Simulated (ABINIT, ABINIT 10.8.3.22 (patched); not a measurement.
**Completion of the band sum in GW: LiF (Griceite)**

Can a closure trick stand in for empty bands in GW on LiF (Griceite)?

Method: PBE and many-body steps on it, plane waves, in ABINIT 10.8.3.22 (patched build).

### 1. Set-up

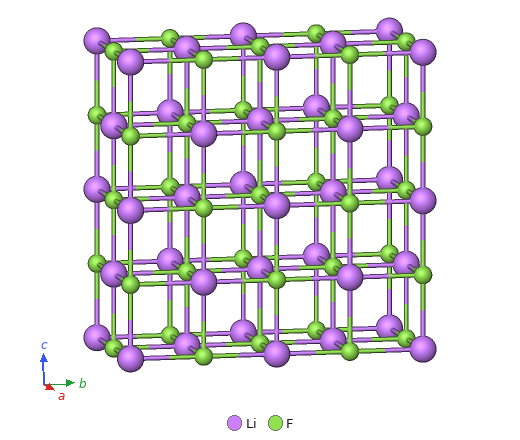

The starting structure, seen slightly off an axis (lithium purple, fluorine green). 1×2×2 cells are drawn. This picture shows the conventional cell, with its axes. Some periodic images of atoms are drawn too.

The cell and positions come from the Crystallography Open Database and are kept as given unless a step says otherwise.

### 2. Empty states on the mesh, 6×6×6 mesh, 31 bands

This step: ABINIT 10.8.3.22 (patched build); DFT, PBE, plane waves, norm-conserving pseudopotentials.

The sums over transitions need many empty states on a uniform mesh; this step solves for them.

run.abi

```
acell 3*1.0 Angstrom
rprim 
  0.000000000000 2.014000000000 2.014000000000
  2.014000000000 0.000000000000 2.014000000000
  2.014000000000 2.014000000000 -0.000000000000
ntypat 2
znucl 3 9
natom 2
typat 1 2
xred 
  0.000000000000 0.000000000000 0.000000000000
  0.500000000000 0.500000000000 0.500000000000
pp_dirpath "pseudos"
pseudos "Li.upf, F.upf"
ecut 36
ngkpt 6 6 6
nshiftk 1
shiftk 0 0 0
kptopt 1
chksymbreak 0
iscf -2
irdden 1
istwfk *1
nband 31
nbdbuf 4
tolwfr 1e-09
nstep 60
prtvol 0
indata_prefix "in"
outdata_prefix "out"
tmpdata_prefix "tmp"
```

The run is started by

```console
$ abinit run.abi > log
```

Numbers of over 12 decimals in the logs are rounded to 6 here.

Log:

```text
.Version 10.8.3.22 of ABINIT. v10.8.2 released Aug 2026.

 Symmetries : space group Fm -3 m (#225); Bravais cF (face-center cubic)
[... echo of the input left out ...]
== DATASET  1 ==================================================================
-   mpi_nproc: 1, omp_nthreads: -1 (-1 if OMP is not activated)

--- !DatasetInfo
iteration_state: {dtset: 1, }
dimensions: {natom: 2, nkpt: 16, mband: 31, nsppol: 1, nspinor: 1, nspden: 1, mpw: 1158, }
cutoff_energies: {ecut:  36.0, pawecutdg:  -1.0, }
[...]
0.84586    0.86111    0.86111    0.86111    0.97033    1.12463    1.12463    1.61553
   1.61553    1.61553    1.75393    2.35594    2.35594    2.35594    2.44402    2.48660
   2.48660    2.51797    2.51797    2.51797    2.52306    2.52306    2.52306
 prteigrs : prtvol=0 or 1, do not print more k-points.

== END DATASET(S) ==============================================================
================================================================================

 -outvars: echo values of variables after computation  --------
            nband          31
             nkpt          16
          spgroup         225
 [... the other variables as echoed above ...]

 Calculation completed.
```

It took 7.3 s on 1 MPI rank of Arm Neoverse V1, shared host; peak memory 0.06 GiB.

This step gave:

```
gap                                                           : 9.114 eV
k of the valence top                                          : 0, 0, 0
k of the conduction bottom                                    : 0, 0, 0
least direct gap                                              : 9.114 eV
k points computed                                             : 16
lowest point of the top converged band, above the valence top : 64.4722 eV
```

On this mesh the gap is 9.114 eV.

The density comes from a self-consistent run that is not shown.

### 3. Screening, 6×6×6 mesh, 27 bands, screening to 152.4 eV

The RPA dielectric matrix is built and inverted for each q.

This step: RPA screening on PBE, plane waves, norm-conserving pseudopotentials.

Changes to run.abi since step 2:

```diff
@@ -20,10 +20,11 @@
 chksymbreak 0
-iscf -2
-irdden 1
 istwfk *1
-nband 31
-nbdbuf 4
-tolwfr 1e-09
-nstep 60
-prtvol 0
+occopt 1
+irdwfk 1
+optdriver 3
+nband 27
+ecuteps 5.6
+inclvkb 2
+awtr 1
+symchi 1
 indata_prefix "in"
```

The run is started by

```console
$ abinit run.abi > log
```

Log:

```text
.Version 10.8.3.22 of ABINIT. v10.8.2 released Aug 2026.

 Symmetries : space group Fm -3 m (#225); Bravais cF (face-center cubic)
[... echo of the input left out ...]
== DATASET  1 ==================================================================
-   mpi_nproc: 1, omp_nthreads: -1 (-1 if OMP is not activated)

--- !DatasetInfo
iteration_state: {dtset: 1, }
dimensions: {natom: 2, nkpt: 16, mband: 27, nsppol: 1, nspinor: 1, nspden: 1, mpw: 1158, }
cutoff_energies: {ecut:  36.0, pawecutdg:  -1.0, }
electrons: {nelect:   1.00000000E+01, charge:   0.00000000E+00, occopt:   1.00000000E+00, tsmear:   1.00000000E-02, }

 SCREENING: Calculation of the susceptibility and dielectric matrices

 Based on a program developped by R.W. Godby, V. Olevano, G. Onida, and L. Reining.
 Incorporated in ABINIT by V. Olevano, G.-M. Rignanese, and M. Torrent.
.Using double precision arithmetic ; gwpc =  8

[... cell and pseudopotentials left out ...]
--------------------------------------------------------------------------------

 ==== K-mesh for the wavefunctions ====
 Number of points in the irreducible wedge :    16
[... list of points left out ...]
 Together with 48 symmetry operations and time-reversal symmetry
 yields   216 points in the full Brillouin Zone.

 ==== Q-mesh for the screening function ====
 Number of points in the irreducible wedge :    16
[... list of points left out ...]
 Together with 48 symmetry operations and time-reversal symmetry
 yields   216 points in the full Brillouin Zone.

 setmesh: FFT mesh size selected  =    24x   24x   24
          total number of points  =        13824

 vcoul_init : cutoff-mode = AUXILIARY_FUNCTION
 q-points for optical limit:   1
     1)      0.000010    0.000020    0.000030

- screening: taking advantage of time-reversal symmetry
- Maximum band index for partially occupied states nbvw = 5
- Remaining bands to be divided among processors   nbcw = 22
- Number of bands treated by each node ~22

 Number of electrons calculated from density =   10.0000; Expected =   10.0000
 average of density, n =  0.090697
 r_s =    1.3807
 omega_plasma =   29.0505 [eV]

 calculating chi0 at frequencies [eV] :
  1    0.000000E+00    0.000000E+00
  2    0.000000E+00    2.905047E+01

--------------------------------------------------------------------------------
  q-point number  1        q = ( 0.000000, 0.000000, 0.000000) [r.l.u.]
--------------------------------------------------------------------------------
[... chi0 elements left out ...]
 For q-point:  0.000010 0.000020 0.000030
  dielectric constant =   1.9670
  dielectric constant without local fields =   2.0604

  Average fulfillment of the sum rule on Im[epsilon] for q-point    1 :     40.47  [%]
[... wings left out ...]
  q-point number  2        q = ( 0.166667, 0.000000, 0.000000) [r.l.u.]
--------------------------------------------------------------------------------
[... chi0 elements left out ...]
  Average fulfillment of the sum rule on Im[epsilon] for q-point    2 :     67.03  [%]

 [... 14 further q-points ...]
```

Run time: 26 s. Hardware: 1 MPI rank; peak memory 0.17 GiB.

This step gave:

* ε∞ with local fields, on this mesh, along the program's q direction: 1.967
* the same without local fields: 2.060
* plasma frequency: 29.05 eV
* plane waves in the screening matrix: 65

Local fields lower ε∞ by 5 %.

### 4. 27 bands

The self-energy is evaluated for the states that the input lists, and the levels follow from it, in one-shot runs by the linearised quasiparticle equation.

This step: G0W0 on PBE, plane waves, norm-conserving pseudopotentials.

Changes to run.abi since step 3:

```diff
@@ -23,8 +23,15 @@
 irdwfk 1
-optdriver 3
+optdriver 4
 nband 27
+gwcalctyp 0
+ecutsigx 36
+symsigma 1
+nkptgw 1
+kptgw 
+  0.0000000000 0.0000000000 0.0000000000
+bdgw 
+  3 9
 ecuteps 5.6
-inclvkb 2
-awtr 1
-symchi 1
+irdscr 1
+ppmodel 1
 indata_prefix "in"
```

The run is started by

```console
$ abinit run.abi > log
```

Log:

```text
.Version 10.8.3.22 of ABINIT. v10.8.2 released Aug 2026.

 Symmetries : space group Fm -3 m (#225); Bravais cF (face-center cubic)
[... echo of the input left out ...]
== DATASET  1 ==================================================================
-   mpi_nproc: 1, omp_nthreads: -1 (-1 if OMP is not activated)

--- !DatasetInfo
iteration_state: {dtset: 1, }
dimensions: {natom: 2, nkpt: 16, mband: 27, nsppol: 1, nspinor: 1, nspden: 1, mpw: 1158, }
cutoff_energies: {ecut:  36.0, pawecutdg:  -1.0, }
electrons: {nelect:   1.00000000E+01, charge:   0.00000000E+00, occopt:   1.00000000E+00, tsmear:   1.00000000E-02, }

 SIGMA: Calculation of the GW corrections

 Based on a program developped by R.W. Godby, V. Olevano, G. Onida, and L. Reining.
 Incorporated in ABINIT by V. Olevano, G.-M. Rignanese, and M. Torrent.
.Using double precision arithmetic ; gwpc =  8

[... cell and pseudopotentials left out ...]
--------------------------------------------------------------------------------

 ==== K-mesh for the wavefunctions ====
 Number of points in the irreducible wedge :    16
[... list of points left out ...]
 Together with 48 symmetry operations and time-reversal symmetry
 yields   216 points in the full Brillouin Zone.

 ==== Q-mesh for screening function ====
 Number of points in the irreducible wedge :    16
[... list of points left out ...]
 Together with 48 symmetry operations and time-reversal symmetry
 yields   216 points in the full Brillouin Zone.

 vcoul_init : cutoff-mode = AUXILIARY_FUNCTION
 q-points for optical limit:   1
     1)      0.000010    0.000020    0.000030
 setmesh: FFT mesh size selected  =    30x   30x   30
          total number of points  =        27000

 Number of electrons calculated from density =   10.0000; Expected =   10.0000
 average of density, n =  0.090697
 r_s =    1.3807
 omega_plasma =   29.0505 [eV]

 === KS Band Gaps ===
  >>>> For spin  1
   Minimum direct gap =   9.1146 [eV], located at k-point      :   0.0000  0.0000  0.0000
   Fundamental gap    =   9.1146 [eV], Top of valence bands at :   0.0000  0.0000  0.0000
                                       Bottom of conduction at :   0.0000  0.0000  0.0000
 SIGMA fundamental parameters:
 PLASMON POLE MODEL  1
 number of plane-waves for SigmaX                 1139
 number of plane-waves for SigmaC and W             65
 number of plane-waves for wavefunctions          1139
 number of bands                                    27
 number of independent spin polarizations            1
 number of spinorial components                      1
 number of k-points in IBZ                          16
 number of q-points in IBZ                          16
 number of symmetry operations                      48
 number of k-points in BZ                          216
 number of q-points in BZ                          216
 number of frequencies for dSigma/dE                 9
 frequency step for dSigma/dE [eV]                0.25
 number of omega for Sigma on real axis              0
 max omega for Sigma on real axis  [eV]           0.00
 zcut for avoiding poles [eV]                     0.10

 EPSILON^-1 parameters (SCR file):
 dimension of the eps^-1 matrix on file             65
 dimension of the eps^-1 matrix used                65
 number of plane-waves for wavefunctions          1139
 number of bands                                    27
 number of q-points in IBZ                          16
 number of frequencies                               2
 number of real frequencies                          1
 number of imag frequencies                          1

 matrix elements of self-energy operator (all in [eV])

 Perturbative Calculation

--- !SelfEnergy_ee
iteration_state: {dtset: 1, }
kpoint     : [   0.000,    0.000,    0.000, ]
spin       : 1
KS_gap     :    9.115
QP_gap     :   13.193
Delta_QP_KS:    4.078
data: !SigmaeeData |
     Band     E0 <VxcDFT>   SigX SigC(E0)      Z dSigC/dE  Sig(E)    E-E0       E
        3  -0.974 -23.053 -30.724   4.847   0.831  -0.203 -25.400  -2.346  -3.320
        4  -0.974 -23.053 -30.724   4.847   0.831  -0.203 -25.400  -2.346  -3.320
        5  -0.974 -23.053 -30.724   4.847   0.831  -0.203 -25.400  -2.347  -3.320
        6   8.141 -11.451  -6.592  -2.921   0.894  -0.119  -9.719   1.731   9.872
        7  23.017 -10.011  -3.078  -3.747   0.885  -0.130  -7.193   2.818  25.835
        8  23.017 -10.011  -3.078  -3.747   0.885  -0.130  -7.193   2.818  25.835
        9  23.017 -10.011  -3.078  -3.747   0.885  -0.130  -7.193   2.818  25.835

== END DATASET(S) ==============================================================
================================================================================

 -outvars: echo values of variables after computation  --------
           etotal      0.0000000000E+00
            nband          27
             nkpt          16
          spgroup         225
 [... the other variables as echoed above ...]

 Calculation completed.
```

Elapsed: 2.8 s, on 1 MPI rank; peak memory 0.17 GiB.

This step gave:

```
G0W0 gap on the points computed              : 13.19 eV
starting gap on the mesh                     : 9.114 eV
k of the valence top                         : 0, 0, 0
k of the conduction bottom                   : 0, 0, 0
Z at the valence top                         : 0.831
Z at the conduction bottom                   : 0.894
least direct G0W0 gap on the computed points : 13.19 eV
```

The gap on the mesh goes from 9.11 eV to 13.19 eV, a correction of +4.08 eV.

### 5. Screening, 6×6×6 mesh, 13 bands, screening to 152.4 eV

This step: RPA screening on PBE, plane waves, norm-conserving pseudopotentials.

Changes to run.abi since step 4:

```diff
@@ -23,15 +23,8 @@
 irdwfk 1
-optdriver 4
-nband 27
-gwcalctyp 0
-ecutsigx 36
-symsigma 1
-nkptgw 1
-kptgw 
-  0.0000000000 0.0000000000 0.0000000000
-bdgw 
-  3 9
+optdriver 3
+nband 13
 ecuteps 5.6
-irdscr 1
-ppmodel 1
+inclvkb 2
+awtr 1
+symchi 1
 indata_prefix "in"
```

The run is started by

```console
$ abinit run.abi > log
```

Log:

```text
.Version 10.8.3.22 of ABINIT. v10.8.2 released Aug 2026.

 Symmetries : space group Fm -3 m (#225); Bravais cF (face-center cubic)
[... echo of the input left out ...]
== DATASET  1 ==================================================================
-   mpi_nproc: 1, omp_nthreads: -1 (-1 if OMP is not activated)

--- !DatasetInfo
iteration_state: {dtset: 1, }
dimensions: {natom: 2, nkpt: 16, mband: 13, nsppol: 1, nspinor: 1, nspden: 1, mpw: 1158, }
cutoff_energies: {ecut:  36.0, pawecutdg:  -1.0, }
electrons: {nelect:   1.00000000E+01, charge:   0.00000000E+00, occopt:   1.00000000E+00, tsmear:   1.00000000E-02, }

 SCREENING: Calculation of the susceptibility and dielectric matrices

 Based on a program developped by R.W. Godby, V. Olevano, G. Onida, and L. Reining.
 Incorporated in ABINIT by V. Olevano, G.-M. Rignanese, and M. Torrent.
.Using double precision arithmetic ; gwpc =  8

[... cell and pseudopotentials left out ...]
--------------------------------------------------------------------------------

 ==== K-mesh for the wavefunctions ====
 Number of points in the irreducible wedge :    16
[... list of points left out ...]
 Together with 48 symmetry operations and time-reversal symmetry
 yields   216 points in the full Brillouin Zone.

 ==== Q-mesh for the screening function ====
 Number of points in the irreducible wedge :    16
[... list of points left out ...]
 Together with 48 symmetry operations and time-reversal symmetry
 yields   216 points in the full Brillouin Zone.

 setmesh: FFT mesh size selected  =    24x   24x   24
          total number of points  =        13824

 vcoul_init : cutoff-mode = AUXILIARY_FUNCTION
 q-points for optical limit:   1
     1)      0.000010    0.000020    0.000030

- screening: taking advantage of time-reversal symmetry
- Maximum band index for partially occupied states nbvw = 5
- Remaining bands to be divided among processors   nbcw = 8
- Number of bands treated by each node ~8

 Number of electrons calculated from density =   10.0000; Expected =   10.0000
 average of density, n =  0.090697
 r_s =    1.3807
 omega_plasma =   29.0505 [eV]

 calculating chi0 at frequencies [eV] :
  1    0.000000E+00    0.000000E+00
  2    0.000000E+00    2.905047E+01

--------------------------------------------------------------------------------
  q-point number  1        q = ( 0.000000, 0.000000, 0.000000) [r.l.u.]
--------------------------------------------------------------------------------
[... chi0 elements left out ...]
 For q-point:  0.000010 0.000020 0.000030
  dielectric constant =   1.9254
  dielectric constant without local fields =   1.9856

  Average fulfillment of the sum rule on Im[epsilon] for q-point    1 :     14.25  [%]
[... wings left out ...]
  q-point number  2        q = ( 0.166667, 0.000000, 0.000000) [r.l.u.]
--------------------------------------------------------------------------------
[... chi0 elements left out ...]
  Average fulfillment of the sum rule on Im[epsilon] for q-point    2 :     42.07  [%]

 [... 14 further q-points ...]
```

The job ended after 10 s (1 MPI rank; peak memory 0.12 GiB).

This step gave:

```yaml
eps_infinity_with_local_fields_on_this_mesh_along_the_program_s_q_direction: 1.925
the_same_without_local_fields: 1.986
plasma_frequency: 29.05 eV
plane_waves_in_the_screening_matrix: 65
```

### 6. 13 bands

This step: G0W0 on PBE, plane waves, norm-conserving pseudopotentials.

Changes to run.abi since step 5:

```diff
@@ -23,8 +23,15 @@
 irdwfk 1
-optdriver 3
+optdriver 4
 nband 13
+gwcalctyp 0
+ecutsigx 36
+symsigma 1
+nkptgw 1
+kptgw 
+  0.0000000000 0.0000000000 0.0000000000
+bdgw 
+  3 9
 ecuteps 5.6
-inclvkb 2
-awtr 1
-symchi 1
+irdscr 1
+ppmodel 1
 indata_prefix "in"
```

The run is started by

```console
$ abinit run.abi > log
```

Log:

```text
.Version 10.8.3.22 of ABINIT. v10.8.2 released Aug 2026.

 Symmetries : space group Fm -3 m (#225); Bravais cF (face-center cubic)
[... echo of the input left out ...]
== DATASET  1 ==================================================================
-   mpi_nproc: 1, omp_nthreads: -1 (-1 if OMP is not activated)

--- !DatasetInfo
iteration_state: {dtset: 1, }
dimensions: {natom: 2, nkpt: 16, mband: 13, nsppol: 1, nspinor: 1, nspden: 1, mpw: 1158, }
cutoff_energies: {ecut:  36.0, pawecutdg:  -1.0, }
electrons: {nelect:   1.00000000E+01, charge:   0.00000000E+00, occopt:   1.00000000E+00, tsmear:   1.00000000E-02, }

 SIGMA: Calculation of the GW corrections

 Based on a program developped by R.W. Godby, V. Olevano, G. Onida, and L. Reining.
 Incorporated in ABINIT by V. Olevano, G.-M. Rignanese, and M. Torrent.
.Using double precision arithmetic ; gwpc =  8

[... cell and pseudopotentials left out ...]
--------------------------------------------------------------------------------

 ==== K-mesh for the wavefunctions ====
 Number of points in the irreducible wedge :    16
[... list of points left out ...]
 Together with 48 symmetry operations and time-reversal symmetry
 yields   216 points in the full Brillouin Zone.

 ==== Q-mesh for screening function ====
 Number of points in the irreducible wedge :    16
[... list of points left out ...]
 Together with 48 symmetry operations and time-reversal symmetry
 yields   216 points in the full Brillouin Zone.

 vcoul_init : cutoff-mode = AUXILIARY_FUNCTION
 q-points for optical limit:   1
     1)      0.000010    0.000020    0.000030
 setmesh: FFT mesh size selected  =    30x   30x   30
          total number of points  =        27000

 Number of electrons calculated from density =   10.0000; Expected =   10.0000
[...]
number of q-points in BZ                          216
 number of frequencies for dSigma/dE                 9
 frequency step for dSigma/dE [eV]                0.25
 number of omega for Sigma on real axis              0
 max omega for Sigma on real axis  [eV]           0.00
 zcut for avoiding poles [eV]                     0.10

 EPSILON^-1 parameters (SCR file):
 dimension of the eps^-1 matrix on file             65
 dimension of the eps^-1 matrix used                65
 number of plane-waves for wavefunctions          1139
 number of bands                                    13
 number of q-points in IBZ                          16
 number of frequencies                               2
 number of real frequencies                          1
 number of imag frequencies                          1

 matrix elements of self-energy operator (all in [eV])

 Perturbative Calculation

--- !SelfEnergy_ee
iteration_state: {dtset: 1, }
kpoint     : [   0.000,    0.000,    0.000, ]
spin       : 1
KS_gap     :    9.115
QP_gap     :   13.479
Delta_QP_KS:    4.365
data: !SigmaeeData |
     Band     E0 <VxcDFT>   SigX SigC(E0)      Z dSigC/dE  Sig(E)    E-E0       E
        3  -0.974 -23.053 -30.724   5.019   0.827  -0.210 -25.245  -2.192  -3.166
        4  -0.974 -23.053 -30.724   5.019   0.827  -0.210 -25.245  -2.192  -3.166
        5  -0.974 -23.053 -30.724   5.019   0.827  -0.210 -25.245  -2.192  -3.166
        6   8.141 -11.451  -6.592  -2.431   0.895  -0.117  -9.277   2.173  10.314
        7  23.017 -10.011  -3.078  -2.981   0.879  -0.138  -6.538   3.473  26.490
        8  23.017 -10.011  -3.078  -2.981   0.879  -0.138  -6.538   3.473  26.490
        9  23.017 -10.011  -3.078  -2.981   0.879  -0.138  -6.538   3.473  26.490

== END DATASET(S) ==============================================================
================================================================================

 -outvars: echo values of variables after computation  --------
           etotal      0.0000000000E+00
            nband          13
             nkpt          16
          spgroup         225
 [... the other variables as echoed above ...]

 Calculation completed.
```

Wall time 2.3 s (1 MPI rank); peak memory 0.12 GiB.

Numbers from this step:

* G0W0 gap on the points computed: 13.48 eV
* starting gap on the mesh: 9.114 eV
* k of the valence top: 0, 0, 0
* k of the conduction bottom: 0, 0, 0
* Z at the valence top: 0.827
* Z at the conduction bottom: 0.895
* least direct G0W0 gap on the computed points: 13.48 eV

Against G0W0 in ABINIT (6×6×6 mesh, 27 bands, screening to 152.4 eV, Godby-Needs plasmon pole), the gap moves by +0.288 eV.

(Continued in part 2 of 2.)

[Paths, hosts, dates, memory and timing lines, banners, echoed tables and standing remarks are left out of the program output.]

[Logs are printed without paths, hosts, clocks, repeated set-up lines and the standing remarks that a program may print on its own settings, such as how far it seeks lower states.]

[Runs of the session that timed out or met a known fault of the program may be left out.]

[Hosts, paths, dates, database ids (printed as entryN), source tags and the programs' standing remarks are cut or masked in the printed files.]

[G0W0 gaps are taken among the corrected bands and points alone; a level outside them can change the order at an edge.]

[Where the unnamed code stands beside ABINIT at settings called matched, ABINIT's density can come from a denser mesh and the files from another edition; pairs whose starting gaps differed by over 0.03 eV were left out, so agreement reads better than it is.]
